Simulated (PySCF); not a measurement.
**2,2,2-Trifluoroethylamine (C2H4F3N): NMR shifts at several levels of theory, part 1 of 2**

Aim: compute the NMR shifts of 2,2,2-Trifluoroethylamine (C2H4F3N) (`NCC(F)(F)F`) at several levels, and see how far they spread and what each costs.

Programs: PySCF 2.14.0, with density-fitted response routines of our own. Each step states its level of theory. These are calculated values for one molecule in the gas phase, unless marked as measured. Atoms count from 0, in the outputs and in this text.

**Measured values to compare with.**

G. Saielli, R. Bini, A. Bagno, Computational 19F NMR. 2. Organic compounds, RSC Adv. 2014, ESI (exp. from Berger-Braun-Kalinowski 1994 and Everett 1995) reports: 19F shift of F3, F4, F5 against CFCl3 (phase not stated) -76.2 ppm.

The results are compared with them further down.

## 1. Starting geometry

10 atoms, charge 0, multiplicity 1; geometry from: MMFF94s.

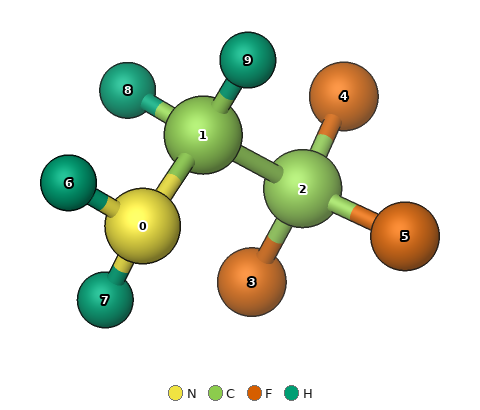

As it starts; nitrogen yellow, carbon green, fluorine orange, hydrogen teal, atoms numbered; sticks join atoms by distance.

## 2. Relaxing the molecule at PBE0-D3(BJ)/def2-SVP

What the job is given:

```
{"job": {"xc": "PBE0", "basis": "def2-SVP", "d3": "d3bj", "grid": 1, "kind": "geom"}, "charge": 0, "multiplicity": 1}
N     -1.481981     0.027421     0.122916
C     -0.088685     0.527556     0.109478
C      1.037811    -0.525375     0.072018
F      0.904531    -1.332805    -1.006214
F      2.246071     0.076911    -0.018268
F      1.046358    -1.299955     1.177000
H     -2.123801     0.806314    -0.020178
H     -1.617576    -0.611928    -0.662437
H      0.024644     1.173976    -0.768074
H      0.052628     1.157885     0.993759
```

Log:

```text
step   0  E = -432.14457090  max force = 0.021204
step   1  E = -432.15076445  max force = 0.006553
step   2  E = -432.15133994  max force = 0.003180
step   3  E = -432.15155379  max force = 0.001732
step   4  E = -432.15178178  max force = 0.002933
step   5  E = -432.15191812  max force = 0.002346
step   6  E = -432.15197262  max force = 0.001349
step   7  E = -432.15198159  max force = 0.000381
optimisation converged
```

Wall time 27 s (1 thread, shared host).

The steps of the relaxation:

| step | energy from step 0 (eV) | largest force component (eV/Å) |
| --- | --- | --- |
| 0 | 0.0000 | 1.0904 |
| 1 | -0.1685 | 0.3370 |
| 2 | -0.1842 | 0.1635 |
| 3 | -0.1900 | 0.0891 |
| 4 | -0.1962 | 0.1508 |
| 5 | -0.1999 | 0.1206 |
| 6 | -0.2014 | 0.0694 |
| 7 | -0.2017 | 0.0196 |

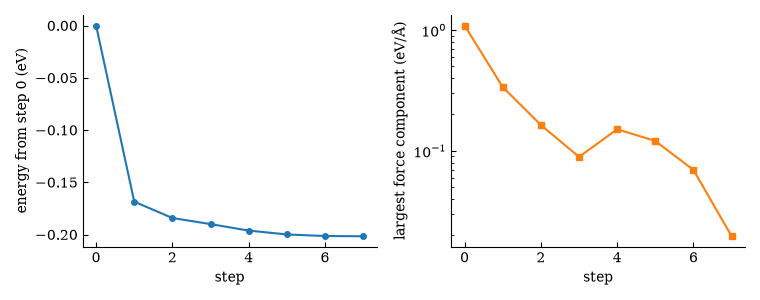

Energy and largest force along the relaxation.

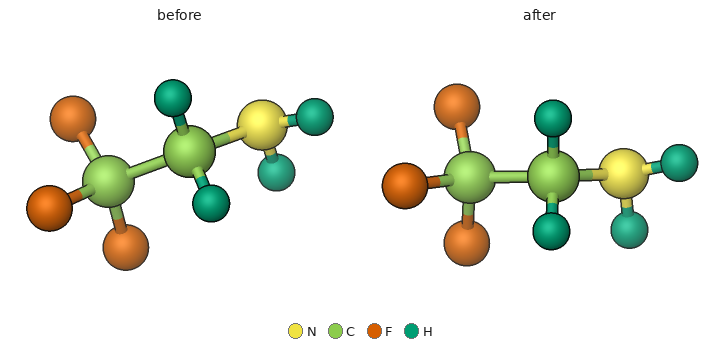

Before and after, at one scale.

Distances of close pairs at the start and the end, largest changes first:

| bond | before (Å) | after (Å) | change (Å) |
| --- | --- | --- | --- |
| N0–C1 | 1.480 | 1.438 | -0.042 |
| C1–C2 | 1.542 | 1.511 | -0.031 |
| C2–F5 | 1.349 | 1.329 | -0.020 |
| C2–F4 | 1.353 | 1.338 | -0.015 |
| C1–H8 | 1.096 | 1.110 | +0.014 |
| C2–F3 | 1.354 | 1.342 | -0.012 |
| C1–H9 | 1.095 | 1.101 | +0.005 |
| N0–H7 | 1.022 | 1.017 | -0.005 |

The next job starts from the end point, and lists it.

| at the end point | value |
| --- | --- |
| point group (found at 0.08 Å tolerance) | C1 |
| rotational constants (GHz, main isotopes) | 5.326, 2.830, 2.795 |
| dipole moment (D) | 3.01 |

## 3. NMR shieldings: HF/pcSseg-2

What the job is given:

```
{"job": {"kind": "nmr", "xc": "HF", "basis": "pcSseg-2", "pop": false}, "charge": 0, "multiplicity": 1}
N     -1.355642    -0.055931    -0.334489
C     -0.097913     0.558847    -0.006103
C      0.914043    -0.487986     0.398398
F      1.067276    -1.401880    -0.571694
F      2.108246     0.076368     0.611160
F      0.568503    -1.135392     1.506794
H     -2.081834     0.643135    -0.455559
H     -1.285478    -0.578509    -1.204332
H      0.384264     1.157774    -0.806403
H     -0.221467     1.223574     0.862224
```

With the program's defaults for keys left out, this is: GIAO HF/pcSseg-2 NMR shielding, non-relativistic, gas phase.

Log:

```text
final grid: 89712 points
cycle   1  E = -430.8392996568  dE =  1.130e+00  |g| = 9.495e-01  |ddm| = 2.063e+00
cycle   2  E = -430.9637385452  dE = -1.244e-01  |g| = 5.727e-01  |ddm| = 7.000e-01
cycle   3  E = -431.0123707556  dE = -4.863e-02  |g| = 6.819e-02  |ddm| = 2.284e-01
cycle   4  E = -431.0137448747  dE = -1.374e-03  |g| = 1.946e-02  |ddm| = 6.261e-02
cycle   5  E = -431.0138670317  dE = -1.222e-04  |g| = 4.342e-03  |ddm| = 1.940e-02
cycle   6  E = -431.0138759985  dE = -8.967e-06  |g| = 1.311e-03  |ddm| = 5.247e-03
cycle   7  E = -431.0138767521  dE = -7.535e-07  |g| = 3.594e-04  |ddm| = 1.468e-03
cycle   8  E = -431.0138768208  dE = -6.872e-08  |g| = 1.339e-04  |ddm| = 4.909e-04
cycle   9  E = -431.0138768271  dE = -6.360e-09  |g| = 3.330e-05  |ddm| = 1.466e-04
cycle  10  E = -431.0138768278  dE = -6.568e-10  |g| = 8.100e-06  |ddm| = 5.964e-05
converged SCF energy = -431.0138768278

GIAO shielding tensors (ppm)
atom      isotropic    diamagn.    paramagn.     s11        s22        s33       span
  0 N      248.924     309.948     -61.025    219.433    250.906    276.432     57.000
  1 C      147.203     237.783     -90.580    132.223    145.590    163.796     31.573
  2 C       74.224     237.186    -162.962     68.155     71.589     82.929     14.773
  3 F      306.630     468.697    -162.066    215.926    319.469    384.496    168.569
  4 F      299.256     466.581    -167.325    212.725    303.959    381.085    168.360
  5 F      305.264     466.681    -161.416    218.409    314.335    383.049    164.639
  6 H       30.855      30.207       0.648     23.184     27.079     42.302     19.119
  7 H       30.807      31.111      -0.304     22.754     29.009     40.658     17.904
  8 H       28.730      29.824      -1.094     23.754     28.478     33.959     10.205
  9 H       28.904      29.446      -0.542     24.931     28.197     33.586      8.655
```

Run time: 15 s. Hardware: 1 thread, shared host.

Shifts follow as δ = σ(reference) − σ, with reference shieldings (ppm) from runs at the same level and on the same kind of geometry: 1H TMS 31.68, 13C TMS 191.5, 19F CFCl3 245.3, 15N NH3 260.7. The references are single molecules in the gas phase, so shifts against H2O, NH3, PH3, H3PO4 or CFCl3 are not on the usual liquid scales and can be off by tens of ppm. Atoms listed in one row are averaged.

| atoms | environment | σ (ppm) | δ (ppm) | measured |
| --- | --- | --- | --- | --- |
| C2 | CF3 carbon | 74.2 | 117.3 | – |
| C1 | sp3 CH2 bonded to N | 147.2 | 44.3 | – |
| H8, H9 | hydrogen on an sp3 CH2 bonded to N | 28.82 | 2.86 | – |
| H6, H7 | hydrogen on an amine nitrogen | 30.83 | 0.85 | – |
| N0 | amine nitrogen | 248.9 | 11.8 | – |
| F3, F4, F5 | fluorine of a CF3 group | 303.7 | -58.4 | -76.2 |

Measured values: G. Saielli, R. Bini, A. Bagno, Computational 19F NMR. 2. Organic compounds, RSC Adv. 2014, ESI (exp. from Berger-Braun-Kalinowski 1994 and Everett 1995), against CFCl3.

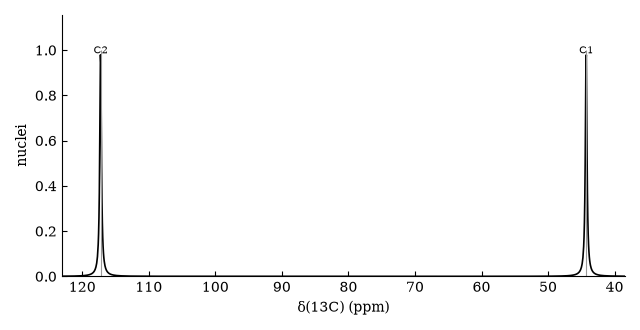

13C lines at the computed shifts, without couplings. Lines are broadened to a width of 0.29 ppm (Lorentzian).

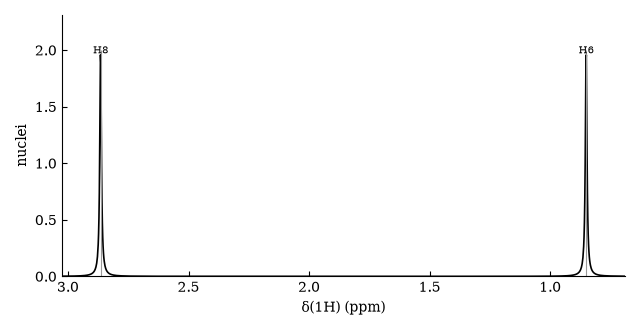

1H lines at the computed shifts, without couplings. Lines are broadened to a width of 0.01 ppm (Lorentzian).

## 4. Nuclear shieldings: LDA/pcSseg-2

Settings changed since step 3:

```diff
@@ -1,2 +1,2 @@
-{"job": {"kind": "nmr", "xc": "HF", "basis": "pcSseg-2", "pop": false}, "charge": 0, "multiplicity": 1}
+{"job": {"kind": "nmr", "xc": "LDA", "basis": "pcSseg-2", "pop": false}, "charge": 0, "multiplicity": 1}
 N     -1.355642    -0.055931    -0.334489
```

Method: GIAO LDA/pcSseg-2 NMR shielding, non-relativistic, gas phase.

Log:

```text
coarse grid: 8976 points
cycle   1  E = -429.9308054395  dE =  7.960e-01  |g| = 9.089e-01  |ddm| = 2.195e+00
cycle   2  E = -429.5853623885  dE =  3.454e-01  |g| = 1.744e+00  |ddm| = 1.310e+00
cycle   3  E = -430.0652213699  dE = -4.799e-01  |g| = 9.987e-02  |ddm| = 8.696e-01
cycle   4  E = -430.0666976970  dE = -1.476e-03  |g| = 5.832e-02  |ddm| = 1.039e-01
cycle   5  E = -430.0673790739  dE = -6.814e-04  |g| = 1.227e-02  |ddm| = 3.893e-02
cycle   6  E = -430.0674001158  dE = -2.104e-05  |g| = 5.653e-03  |ddm| = 8.155e-03
cycle   7  E = -430.0674048242  dE = -4.708e-06  |g| = 9.459e-04  |ddm| = 2.967e-03
final grid: 89712 points
cycle   8  E = -430.0565785432  dE = -1.021e-04  |g| = 5.651e-03  |ddm| = 3.633e-02
cycle   9  E = -430.0565659266  dE =  1.262e-05  |g| = 1.008e-02  |ddm| = 7.829e-03
cycle  10  E = -430.0565838481  dE = -1.792e-05  |g| = 8.946e-04  |ddm| = 5.523e-03
cycle  11  E = -430.0565839478  dE = -9.970e-08  |g| = 4.153e-04  |ddm| = 6.807e-04
cycle  12  E = -430.0565839799  dE = -3.206e-08  |g| = 8.051e-05  |ddm| = 2.485e-04
cycle  13  E = -430.0565839807  dE = -7.926e-10  |g| = 3.107e-05  |ddm| = 4.815e-05
converged SCF energy = -430.0565839807

GIAO shielding tensors (ppm)
atom      isotropic    diamagn.    paramagn.     s11        s22        s33       span
  0 N      240.092     311.188     -71.096    202.506    250.893    266.879     64.372
  1 C      128.591     244.445    -115.854    108.967    128.181    148.625     39.658
  2 C       35.313     239.256    -203.944     32.820     34.499     38.619      5.798
  3 F      245.061     469.906    -224.845    152.218    257.632    325.332    173.114
  4 F      235.973     467.569    -231.596    149.363    238.993    319.562    170.199
  5 F      244.157     467.622    -223.465    157.909    252.151    322.411    164.502
  6 H       30.194      29.968       0.226     22.898     26.956     40.727     17.828
  7 H       30.278      30.813      -0.535     22.652     28.836     39.346     16.693
  8 H       27.113      30.029      -2.916     22.007     27.127     32.205     10.198
  9 H       27.619      29.772      -2.153     24.056     27.322     31.479      7.424
```

Run time: 31 s. Hardware: 1 thread, shared host.

This run: δ C2 145.0, C1 51.7, N0 26.6, F3 -103.5, H8 3.40, H6 0.54 ppm (means over like atoms).

## 5. Shielding tensors: PBE/pcSseg-2

Settings changed since step 4:

```diff
@@ -1,2 +1,2 @@
-{"job": {"kind": "nmr", "xc": "LDA", "basis": "pcSseg-2", "pop": false}, "charge": 0, "multiplicity": 1}
+{"job": {"kind": "nmr", "xc": "PBE", "basis": "pcSseg-2", "pop": false}, "charge": 0, "multiplicity": 1}
 N     -1.355642    -0.055931    -0.334489
```

Level: GIAO PBE/pcSseg-2 NMR shielding, non-relativistic, gas phase.

Log:

```text
coarse grid: 8976 points
cycle   1  E = -432.5141281817  dE =  8.105e-01  |g| = 9.416e-01  |ddm| = 2.072e+00
cycle   2  E = -432.1625624149  dE =  3.516e-01  |g| = 1.775e+00  |ddm| = 1.337e+00
cycle   3  E = -432.6554172020  dE = -4.929e-01  |g| = 9.763e-02  |ddm| = 8.882e-01
cycle   4  E = -432.6568201086  dE = -1.403e-03  |g| = 5.847e-02  |ddm| = 1.111e-01
cycle   5  E = -432.6575265807  dE = -7.065e-04  |g| = 1.224e-02  |ddm| = 4.220e-02
cycle   6  E = -432.6575489355  dE = -2.235e-05  |g| = 5.263e-03  |ddm| = 8.310e-03
cycle   7  E = -432.6575530770  dE = -4.142e-06  |g| = 9.446e-04  |ddm| = 2.881e-03
final grid: 89712 points
cycle   8  E = -432.6547616081  dE = -1.421e-04  |g| = 1.270e-02  |ddm| = 4.434e-02
cycle   9  E = -432.6546892739  dE =  7.233e-05  |g| = 2.354e-02  |ddm| = 1.985e-02
cycle  10  E = -432.6547930668  dE = -1.038e-04  |g| = 1.522e-03  |ddm| = 1.318e-02
cycle  11  E = -432.6547934126  dE = -3.458e-07  |g| = 6.203e-04  |ddm| = 1.305e-03
cycle  12  E = -432.6547934775  dE = -6.486e-08  |g| = 1.495e-04  |ddm| = 4.125e-04
cycle  13  E = -432.6547934803  dE = -2.798e-09  |g| = 5.208e-05  |ddm| = 8.883e-05
cycle  14  E = -432.6547934806  dE = -3.943e-10  |g| = 1.313e-05  |ddm| = 3.732e-05
converged SCF energy = -432.6547934806

GIAO shielding tensors (ppm)
atom      isotropic    diamagn.    paramagn.     s11        s22        s33       span
  0 N      234.737     310.792     -76.055    198.202    246.655    259.354     61.152
  1 C      128.367     244.139    -115.773    109.543    127.297    148.260     38.717
  2 C       38.544     238.969    -200.425     36.082     37.688     41.862      5.779
  3 F      250.424     470.738    -220.314    158.375    259.919    332.978    174.603
  4 F      240.793     468.189    -227.396    154.553    240.069    327.756    173.203
  5 F      248.716     468.460    -219.744    162.713    254.235    329.199    166.486
  6 H       30.617      30.187       0.430     23.495     27.571     40.785     17.290
  7 H       30.678      31.169      -0.492     23.226     29.433     39.375     16.149
  8 H       27.579      30.392      -2.814     22.603     27.604     32.529      9.925
  9 H       28.126      30.206      -2.080     24.652     27.850     31.875      7.223
```

Wall time 39 s (1 thread, shared host).

This run: δ C2 140.8, C1 51.0, N0 26.3, F3 -103.7, H8 3.33, H6 0.53 ppm (means over like atoms).

(Continued in part 2 of 2.)
